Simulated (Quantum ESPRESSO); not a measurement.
# HfO2: electronic free energy of the static lattice less the lowest against volume, fitted and tested on a withheld row

System: HfO2, 1 Hf and 2 O in the cell, space group Fm-3m. From the study “HfO2 (Fm-3m): how pressure shifts the optical phonon”.

Method: DFT PBE, scalar-relativistic, plane waves, PseudoDojo norm-conserving pseudopotentials (Quantum ESPRESSO 7.5). Settings shared by all rows: cutoff 92 Ry, 8×8×8 k-mesh, fixed occupations, SCF threshold 1.00e-12 Ry.

Each row is one run; the cell is scaled evenly and the fractional positions agree within 0.0002.

Results; the value marked ? is withheld (times on 4 MPI ranks of Arm Neoverse V1, shared host):

```
volume (Å³/atom)  electronic free energy of the static lattice less the lowest (meV/atom)  time
           10.27                                                                    33.89  18 s
          10.598                                                                        ?  19 s
          10.926                                                                     0.00  18 s
          11.253                                                                     7.21  26 s
          11.581                                                                    27.45  25 s
```

Choose a law, fit it, and give the withheld electronic free energy of the static lattice less the lowest (volume = 10.598 Å³/atom).

**Law.** Energy against volume follows the Birch–Murnaghan form, which is a polynomial in the Eulerian strain: second order (which fixes B′ at 4), a parabola in t = (V/10.926)^(−2/3) − 1. In symbols, E = c0 + c1 t + c2 t², with electronic free energy of the static lattice less the lowest in meV/atom.

**Fit.** Least squares on 4 rows gives c0 = 0.025198, c1 = 2.679 and c2 = 19002.3.

```
volume (Å³/atom)          t  computed     fit  computed − fit
           10.27   0.042143     33.89  33.886           0.004
          10.926          0      0.00   0.025          -0.025
          11.253  -0.019468      7.21   7.175           0.035
          11.581   -0.03807     27.45  27.464          -0.014
```

The slope vanishes at t = -7.05e-5, so the minimum lies at V = 10.926 × (1 + t)^(−3/2) = 10.93 Å³/atom. There B = V d²E/dV² = (4/9)(1 + t)² (d²E/dt²) / V = 248 GPa.

**Prediction.** At volume = 10.598 Å³/atom, t = 0.020528, so the law predicts 8.088 meV/atom. The computed value is 8.03 meV/atom, 0.058 below the prediction. The row lies between fitted rows, so this is an interpolation.

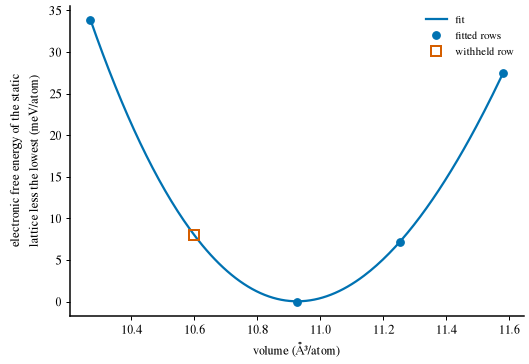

The rows, the fitted law and the withheld row.

[Host names and launcher messages were left out of these logs when they were recorded.]

[Logs are printed without paths, hosts, clocks, repeated set-up lines and the standing remarks that a program may print on its own settings, such as how far it seeks lower states.]

[Hosts, paths, dates, database ids (printed as entryN), source tags and the programs' standing remarks are cut or masked in the printed files.]
